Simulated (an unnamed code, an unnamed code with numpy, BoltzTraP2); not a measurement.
# Band extrema and thermoelectric coefficients of NaGdS2, part 3 of 3

Aim: where do the bands of NaGdS2 have their extrema, how heavy are electrons and holes, and what Seebeck coefficient follows?

unnamed code; DFT PBEsol+U, scalar-relativistic, plane waves, PAW.

So far, gap on the ground-state mesh (eV): step 2 (a first look on a coarse mesh) 1.84; step 3 (the cell as tabulated) 1.90.

**6. Boltzmann transport at constant relaxation time**

The bands are interpolated by star functions and summed on a fine mesh. With rigid bands and one relaxation time τ, the Seebeck coefficient is free of τ and the conductivities scale with it.

This step: DFT PBEsol+U, scalar-relativistic, plane waves, PAW (unnamed code with numpy post-processing).

Numbers from this step:

```
hole density-of-states mass at 300 K     : 1.29 m_e, all valleys
electron density-of-states mass at 300 K : 0.858 m_e, all valleys; rough where light
gap used                                 : 1.873 eV
```

Rigid bands, constant relaxation time; rows that the mesh does not resolve are left out; y agrees with x. Transport, by row, the first 40 of 48 rows:

```csv
T (K),"doping (cm^-3, + holes)",mu - E_VBM (eV),S x (uV/K),S z (uV/K),sigma/tau x (1/(Ω m s)),sigma/tau z (1/(Ω m s)),kappa_e/tau x (W/(m K s)),kappa_e/tau z (W/(m K s)),S² sigma/tau x (W/(m K² s)),S² sigma/tau z (W/(m K² s)),"R_H, B along z (cm³/C)",Lorenz number (1e-8 V²/K²),conductivity mass (m_e),minority/majority carriers,mean S with tau ~ 1/DOS (uV/K)
300,-1.00e21,2.243,-31.1,-20.6,5.03e19,2.48e19,3.69e14,1.76e14,4.87e10,1.06e10,-0.00429,2.43,0.674,7.80e-40,-5.2
300,-3.00e20,2.05,-60.4,-54.3,1.67e19,1.01e19,1.15e14,6.79e13,6.08e10,2.97e10,-0.015,2.3,0.584,4.50e-36,-34.2
300,-1.00e20,1.956,-111,-106.7,5.82e18,3.73e18,3.72e13,2.31e13,7.16e10,4.25e10,-0.046,2.12,0.55,5.20e-34,-75
300,-3.00e19,1.897,-191.8,-188.4,1.79e18,1.17e18,1.06e13,6.68e12,6.58e10,4.16e10,-0.154,1.95,0.534,1.70e-32,-147.9
300,-1.00e19,1.86,-278.6,-275.7,6.01e17,3.95e17,3.43e12,2.18e12,4.67e10,3.01e10,-0.463,1.88,0.529,2.10e-31,-231
300,-3.00e18,1.825,-379.5,-376.7,1.81e17,1.19e17,1.02e12,6.46e11,2.61e10,1.69e10,-1.54,1.86,0.527,2.60e-30,-330.2
300,-1.00e18,1.796,-473.3,-470.6,6.04e16,3.98e16,3.38e11,2.15e11,1.35e10,8.81e9,-4.63,1.85,0.526,2.50e-29,-423.6
300,-1.00e17,1.736,-671.4,-668.6,6.04e15,3.98e15,3.37e10,2.14e10,2.72e9,1.78e9,-46.3,1.84,0.526,2.50e-27,-621.4
300,1.00e17,0.1527,735.8,804.9,3.18e15,1.73e15,2.09e10,8.79e9,1.72e9,1.12e9,113,2.09,1.05,2.50e-27,645.9
300,1.00e18,0.093,537.9,606.4,3.17e16,1.74e16,2.09e11,8.79e10,9.16e9,6.38e9,11.3,2.09,1.05,2.50e-29,448.1
300,3.00e18,0.0643,444.4,511.8,9.44e16,5.23e16,6.24e11,2.64e11,1.86e10,1.37e10,3.76,2.09,1.05,2.70e-30,354.9
300,1.00e19,0.0321,344.5,407.9,3.09e17,1.77e17,2.05e12,8.81e11,3.66e10,2.94e10,1.14,2.09,1.06,2.40e-31,256.1
300,3.00e19,7.00e-4,259.8,312.6,8.82e17,5.50e17,5.95e12,2.67e12,5.95e10,5.37e10,0.383,2.1,1.1,2.30e-32,174.7
300,1.00e20,-0.0394,181.4,206.2,2.64e18,1.97e18,1.82e13,9.41e12,8.69e10,8.38e10,0.116,2.11,1.17,1.50e-33,110.6
300,3.00e20,-0.0898,124.3,112.2,7.24e18,6.00e18,4.95e13,3.27e13,1.12e11,7.54e10,0.0373,2.14,1.24,7.00e-35,79.5
300,1.00e21,-0.1889,66.5,55.1,2.51e19,1.63e19,1.75e14,1.19e14,1.11e11,4.93e10,0.0104,2.35,1.27,4.60e-37,30
600,-1.00e21,2.231,-65.6,-44.4,4.97e19,2.38e19,7.31e14,3.18e14,2.14e11,4.68e10,-0.00428,2.41,0.686,2.80e-20,-14.8
600,-3.00e20,2.036,-113.7,-100.6,1.63e19,9.52e18,2.14e14,1.12e14,2.11e11,9.63e10,-0.015,2.13,0.601,4.00e-18,-68.8
600,-1.00e20,1.929,-185.1,-174.8,5.65e18,3.48e18,6.83e13,3.78e13,1.93e11,1.06e11,-0.0455,1.97,0.572,9.40e-17,-135.5
600,-3.00e19,1.847,-278.9,-269.8,1.72e18,1.08e18,2.00e13,1.12e13,1.34e11,7.86e10,-0.153,1.88,0.561,1.50e-15,-226.2
600,-1.00e19,1.784,-370.6,-361.8,5.77e17,3.64e17,6.59e12,3.72e12,7.92e10,4.76e10,-0.459,1.86,0.557,1.50e-14,-316.7
600,-3.00e18,1.72,-473.2,-464.5,1.73e17,1.10e17,1.97e12,1.12e12,3.88e10,2.36e10,-1.53,1.85,0.556,1.80e-13,-418.9
600,-1.00e18,1.663,-567.6,-558.9,5.78e16,3.65e16,6.56e11,3.72e11,1.86e10,1.14e10,-4.59,1.84,0.556,1.60e-12,-513.1
600,-1.00e17,1.543,-765.9,-757.2,5.78e15,3.65e15,6.56e10,3.71e10,3.39e9,2.10e9,-45.9,1.84,0.556,1.60e-10,-711.3
600,1.00e17,0.378,871,871,2.58e15,1.80e15,3.36e10,1.75e10,1.96e9,1.36e9,111,2.03,1.21,1.60e-10,782.9
600,1.00e18,0.2589,672.7,672.5,2.58e16,1.80e16,3.36e11,1.75e11,1.17e10,8.14e9,11.1,2.03,1.21,1.60e-12,584.7
600,3.00e18,0.2019,578.3,577.9,7.74e16,5.40e16,1.01e12,5.26e11,2.59e10,1.80e10,3.71,2.03,1.22,1.80e-13,490.4
600,1.00e19,0.1391,475.3,474.2,2.57e17,1.80e17,3.35e12,1.76e12,5.81e10,4.05e10,1.11,2.03,1.22,1.60e-14,388.1
600,3.00e19,0.0806,382.8,379.7,7.66e17,5.40e17,9.99e12,5.32e12,1.12e11,7.79e10,0.37,2.03,1.22,1.70e-15,297.4
600,1.00e20,0.0126,285.6,276.8,2.51e18,1.80e18,3.27e13,1.81e13,2.05e11,1.38e11,0.11,2.04,1.24,1.40e-16,205.7
600,3.00e20,-0.0596,204.4,186.7,7.35e18,5.25e18,9.58e13,5.71e13,3.07e11,1.83e11,0.0358,2.08,1.27,1.10e-17,134.3
600,1.00e21,-0.1695,127.5,108.4,2.41e19,1.54e19,3.23e14,1.91e14,3.92e11,1.82e11,0.0102,2.19,1.33,4.10e-19,61.3
900,-1.00e21,2.211,-99.1,-69.5,4.89e19,2.24e19,1.05e15,4.19e14,4.80e11,1.08e11,-0.00426,2.33,0.703,1.40e-13,-32.2
900,-3.00e20,2.01,-159.8,-138,1.59e19,8.75e18,3.12e14,1.41e14,4.06e11,1.67e11,-0.0148,2.1,0.626,6.20e-12,-99.1
900,-1.00e20,1.885,-238.7,-220.1,5.46e18,3.17e18,1.01e14,4.78e13,3.11e11,1.54e11,-0.045,1.97,0.6,9.30e-11,-177.7
900,-3.00e19,1.776,-336.4,-319,1.66e18,9.81e17,2.99e13,1.44e13,1.87e11,9.98e10,-0.151,1.92,0.591,1.30e-9,-274.5
900,-1.00e19,1.687,-429.2,-412.2,5.54e17,3.30e17,9.93e12,4.78e12,1.02e11,5.60e10,-0.453,1.9,0.588,1.20e-8,-367
900,-3.00e18,1.592,-532.3,-515.4,1.66e17,9.93e16,2.97e12,1.43e12,4.72e10,2.64e10,-1.51,1.9,0.587,1.40e-7,-470
900,-1.00e18,1.506,-626.8,-609.9,5.55e16,3.31e16,9.90e11,4.78e11,2.18e10,1.23e10,-4.53,1.9,0.586,1.20e-6,-564.5
900,-1.00e17,1.327,-825,-808.1,5.55e15,3.31e15,1.01e11,4.89e10,3.78e9,2.16e9,-45.3,1.93,0.586,1.20e-4,-762.8
```

Mean of the diagonal. The Seebeck coefficient by p-type doping:

```csv
p-type doping (cm^-3),300 K (μV/K),600 K (μV/K),900 K (μV/K)
1.0e17,759,871,935
1.0e18,561,673,738
3.0e18,467,578,643
1.0e19,366,475,540
3.0e19,277,382,446
1.0e20,190,283,344
3.0e20,120,198,255
1.0e21,62.7,121,168
```

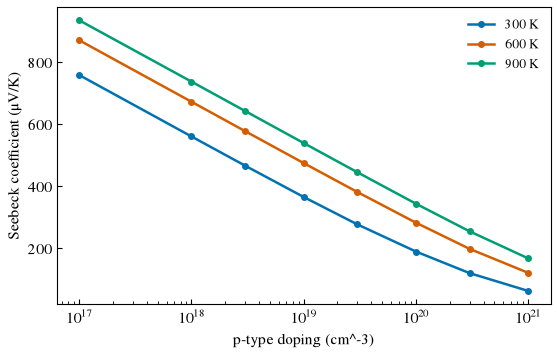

Seebeck coefficient, plotted against p-type doping.

The density of states has structure finer than the step of the table below, so its rows give means over 0.2 eV, whole bins alone (the curve runs from -1.5 to 3.36 eV). Peaks (eV: height): -1.28: 5.36, -0.78: 5.85, 3.06: 2.57.

The density of states by energy, zero at the valence-band maximum; means over each step:

```csv
energy (eV),density of states (states/eV/cell)
-1.4,4.30
-1.2,4.12
-1.0,4.13
-0.8,5.29
-0.6,3.82
-0.4,2.47
-0.2,0.934
0.0,0.143
0.2,0
0.4,0
0.6,0
0.8,0
1.0,0
1.2,0
1.4,0
1.6,0
1.8,0.00760
2.0,0.193
2.2,0.390
2.4,0.832
2.6,1.15
2.8,1.50
3.0,2.07
3.2,2.00
```

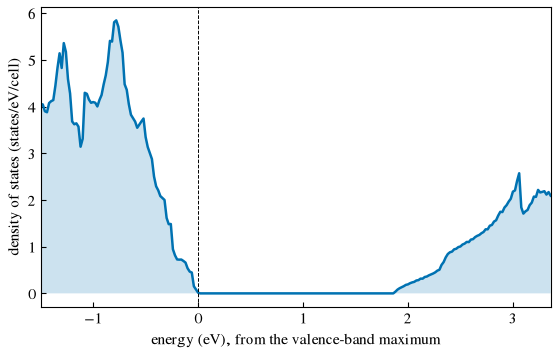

Density of states, plotted against energy.

Settings: bands on 18×18×18 points, 3243 star functions (5 a point), sums on 120×120×120; no shift of the gap.

**7. BoltzTraP2**

BoltzTraP2 reads the same dense bands, as an independent check.

This step: DFT PBEsol+U, scalar-relativistic, plane waves, PAW; rigid bands, constant relaxation time (BoltzTraP2 26.3.1).

On the command line:

```sh
$ btp2 -vv -n 2 interpolate -m 5 -e -0.1 -E 0.1 boltztrap.boltztrap
$ btp2 -vv -n 2 integrate interpolation.bt2 250:800:250
```

Numbers of over 12 decimals in the logs are rounded to 6 here.

What it wrote:

```text
[... loader messages cut ...]
INFO    │ successfully loaded a VASP calculation
INFO    │ Fermi energy: 0.272281
INFO    │ Number of independent second-order linear response tensors: 2
INFO    │ Nvalence (before BANDANA) = 39.0
INFO    │ BANDANA output
INFO    │ 19 0.152986 0.178095 True
INFO    │ 20 0.171038 0.234212 True
INFO    │ 21 0.184730 0.237863 True
INFO    │ 22 0.190504 0.237863 True
INFO    │ 23 0.306700 0.368592 True
INFO    │ 24 0.350039 0.417105 True
INFO    │ 25 0.359806 0.420949 True
INFO    │ 41 0.143358 0.176045 True
INFO    │ 42 0.157866 0.182196 True
INFO    │ 43 0.173564 0.225298 True
INFO    │ 44 0.186084 0.230174 True
INFO    │ 45 0.192754 0.230174 True
INFO    │ 46 0.322663 0.379341 True
INFO    │ 47 0.362745 0.394522 True
INFO    │ Nvalence (after BANDANA chops off low and high lying bands) = 9.0
INFO    │ there are 580 irreducible k points in the input
INFO    │ 2900 irreducible k points have been requested
INFO    │ 12 unique rotations
INFO    │ 34800 total k points in the sphere
INFO    │ 3055 irreducible k points have been generated
INFO    │ the interpolation took 0.711 s
INFO    │ about to save the results to <dir>
INFO    │ saving the results took 0.171 s
$ btp2 -vv -n 2 integrate interpolation.bt2 250:800:250
```

It took 6.3 s on 2 threads of AMD EPYC 9R45, shared host; peak memory 2 GiB.

Resolved: 1.6 or more steps of the interpolation mesh to the thermal or Fermi wavevector, and some 400 points in the thermal shell; interpolated between the rows of .condtens and .halltens to the stated doping; y agrees with x. Transport, by row:

```csv
T (K),"doping (cm^-3, + holes)",mu - E_VBM (eV),S x (uV/K),S z (uV/K),sigma/tau x (1/(Ω m s)),sigma/tau z (1/(Ω m s)),kappa_e/tau x (W/(m K s)),kappa_e/tau z (W/(m K s)),"R_H xyz, B along z (cm³/C)",resolved by the mesh
250,-1.00e21,2.244,-24.5,-17.4,5.09e19,2.49e19,3.03e14,1.48e14,-0.00425,yes
250,-3.00e20,2.051,-50.7,-46.5,1.68e19,1.01e19,9.68e13,5.86e13,-0.015,yes
250,-1.00e20,1.958,-96.2,-91.6,5.83e18,3.77e18,3.16e13,1.99e13,-0.046,yes
250,-3.00e19,1.902,-169.8,-167.7,1.79e18,1.18e18,9.01e12,5.84e12,-0.155,no
250,-1.00e19,1.869,-254.1,-250.3,6.07e17,4.03e17,2.91e12,1.92e12,-0.463,yes
250,-1.00e18,1.815,-447.2,-442.7,6.13e16,4.11e16,2.85e11,1.89e11,-4.6,yes
250,1.00e18,0.0694,500.7,592.1,3.44e16,1.60e16,1.84e11,7.57e10,10.8,yes
250,1.00e19,0.0179,309,393.9,3.32e17,1.65e17,1.81e12,7.56e11,1.1,yes
250,3.00e19,-0.0094,227.3,298.9,9.32e17,5.28e17,5.24e12,2.28e12,0.377,yes
250,1.00e20,-0.0455,157,191.8,2.68e18,1.99e18,1.57e13,8.05e12,0.117,yes
250,3.00e20,-0.0926,107.6,96.9,7.20e18,6.19e18,4.16e13,2.84e13,0.0374,yes
250,1.00e21,-0.1904,55.5,44.9,2.52e19,1.62e19,1.48e14,1.01e14,0.0104,yes
500,-1.00e21,2.236,-54.3,-36.2,5.00e19,2.41e19,6.13e14,2.76e14,-0.00429,yes
500,-3.00e20,2.042,-96.8,-86.5,1.65e19,9.73e18,1.81e14,9.94e13,-0.015,yes
500,-1.00e20,1.94,-163.5,-155.4,5.70e18,3.56e18,5.79e13,3.36e13,-0.0457,yes
500,-3.00e19,1.866,-254.6,-247.6,1.74e18,1.11e18,1.68e13,9.94e12,-0.153,yes
500,-1.00e19,1.812,-345.2,-338.3,5.84e17,3.74e17,5.55e12,3.30e12,-0.461,yes
500,-1.00e18,1.71,-541.7,-534.9,5.85e16,3.77e16,5.51e11,3.29e11,-4.61,yes
500,1.00e18,0.2003,639.4,652.4,2.67e16,1.84e16,2.91e11,1.46e11,11.3,yes
500,1.00e19,0.1002,442.7,453.9,2.66e17,1.84e17,2.91e12,1.47e12,1.13,yes
500,3.00e19,0.0509,351.4,359.1,7.87e17,5.56e17,8.62e12,4.46e12,0.375,yes
500,1.00e20,-0.0074,257.3,255.5,2.55e18,1.87e18,2.79e13,1.54e13,0.111,yes
500,3.00e20,-0.0721,180.6,164.8,7.38e18,5.48e18,8.05e13,4.99e13,0.0362,yes
500,1.00e21,-0.1774,108.2,91.9,2.45e19,1.58e19,2.77e14,1.74e14,0.0103,yes
750,-1.00e21,2.222,-82.9,-57,4.93e19,2.31e19,8.98e14,3.74e14,-0.00427,yes
750,-3.00e20,2.024,-137.5,-120.2,1.61e19,9.15e18,2.63e14,1.28e14,-0.0149,yes
750,-1.00e20,1.909,-213.3,-199.1,5.55e18,3.33e18,8.45e13,4.33e13,-0.0453,yes
750,-3.00e19,1.814,-309.4,-296.4,1.69e18,1.03e18,2.49e13,1.30e13,-0.152,yes
750,-1.00e19,1.738,-401.8,-389.1,5.65e17,3.47e17,8.23e12,4.32e12,-0.456,yes
750,-1.00e18,1.587,-599.1,-586.5,5.66e16,3.48e16,8.18e11,4.31e11,-4.57,yes
750,1.00e18,0.3522,712.3,700,2.49e16,1.71e16,3.97e11,2.07e11,10.8,yes
750,1.00e19,0.2027,514.6,501.7,2.49e17,1.71e17,3.99e12,2.08e12,1.08,yes
750,3.00e19,0.1303,421.1,407.4,7.44e17,5.11e17,1.19e13,6.27e12,0.36,yes
750,1.00e20,0.0477,321.4,304.8,2.46e18,1.69e18,3.94e13,2.11e13,0.107,yes
750,3.00e20,-0.0364,235.8,214.7,7.25e18,4.93e18,1.17e14,6.46e13,0.0352,yes
750,1.00e21,-0.1544,153.4,130.3,2.35e19,1.47e19,3.86e14,2.09e14,0.0101,yes
```

**8. Transport again, with the gap or the interpolation changed**

Another number of star functions tests whether the interpolation has settled.

This step: DFT PBEsol+U, scalar-relativistic, plane waves, PAW (unnamed code with numpy post-processing).

This step gave:

```
electron density-of-states mass at 300 K : 0.859 m_e, all valleys; rough where light
```

Mean of the diagonal. Seebeck coefficient against n-type doping:

```csv
n-type doping (cm^-3),300 K (μV/K),600 K (μV/K),900 K (μV/K)
1.0e17,-670,-763,-819
1.0e18,-472,-565,-621
3.0e18,-379,-470,-527
1.0e19,-278,-368,-424
3.0e19,-191,-276,-330
1.0e20,-110,-182,-232
3.0e20,-58.3,-109,-152
1.0e21,-27.6,-58.6,-89.2
```

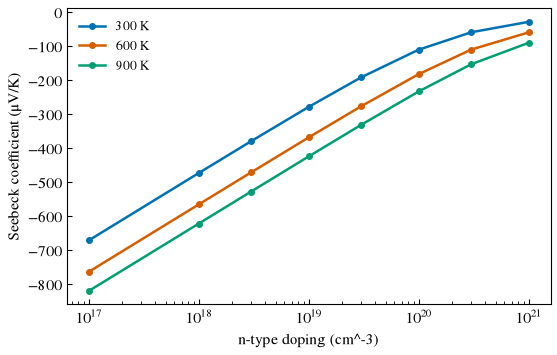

Seebeck coefficient, plotted against n-type doping.

Mean of the diagonal. Table of Seebeck coefficient by p-type doping:

```csv
p-type doping (cm^-3),300 K (μV/K),600 K (μV/K),900 K (μV/K)
1.0e17,760,871,935
1.0e18,561,672,737
3.0e18,468,578,643
1.0e19,366,475,539
3.0e19,278,382,445
1.0e20,190,282,344
3.0e20,120,198,255
1.0e21,63,121,168
```

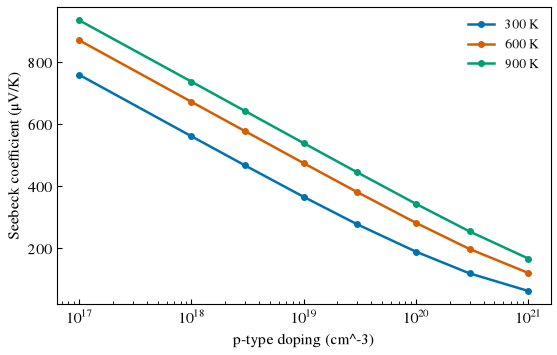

Seebeck coefficient, plotted against p-type doping.

Settings: bands on 18×18×18 points, 673 star functions (1 a point), sums on 70×70×70; no shift of the gap.

For p-type 1e18 cm⁻³ at 900 K the Seebeck coefficient goes from 738 to 737 µV/K.

**9. Summary of results**

| Item | Value |
| --- | --- |
| gap | 1.873 eV, indirect |
| valence-band maximum | Γ |
| conduction-band minimum | F |
| electron masses (mₑ) | 0.294, 0.465, 1.84 |
| electron valleys | 3 |
| hole masses along [100], from the top branch down (mₑ) | 0.795, 0.22 |
| hole masses along [001], from the top branch down (mₑ) | 3.13, 3.13, 0.268 |
| Seebeck coefficient at 300 K, n-type 1e19 cm⁻³ (x, y, z) | -279, -279, -276 µV/K |
| Seebeck coefficient at 300 K, p-type 1e19 cm⁻³ (x, y, z) | 344, 344, 408 µV/K |

In words: NaGdS2 has an indirect gap of 1.87 eV at this level, from Γ to F, with conductivity masses of 0.49 mₑ (from the curvature) for electrons and 1.1 mₑ (thermal average) for holes. The conduction valley is strongly anisotropic: its heaviest mass is 6.3 times its lightest. At 1e20 cm⁻³ and 300 K the power factor over τ is larger for holes, by a factor of 1.4; equal relaxation times are assumed, which favours heavy bands. Between 1e17 and 1e18 cm⁻³ the Seebeck coefficient of holes falls by 198 µV/K, the (k/e) ln 10 = 198 µV/K a decade of a non-degenerate gas. Semilocal functionals usually give gaps that are too small, and light masses that are too light along with them. Spin–orbit coupling is left out, which can shift and split bands of the heavier elements. The magnetic state is the one reached from the typed moments and may not be the lowest. The cell carries a net moment that comes from the starting order; the ground state may order otherwise, with other bands. With a net moment the two band edges can belong to opposite spins, so this gap need not be an optical one.

[Launcher and loader lines and one remark on files are left out of these logs.]

[Logs are printed without paths, hosts, clocks, repeated set-up lines and the standing remarks that a program may print on its own settings, such as how far it seeks lower states.]

[Hosts, paths, dates, database ids (printed as entryN), source tags and the programs' standing remarks are cut or masked in the printed files.]
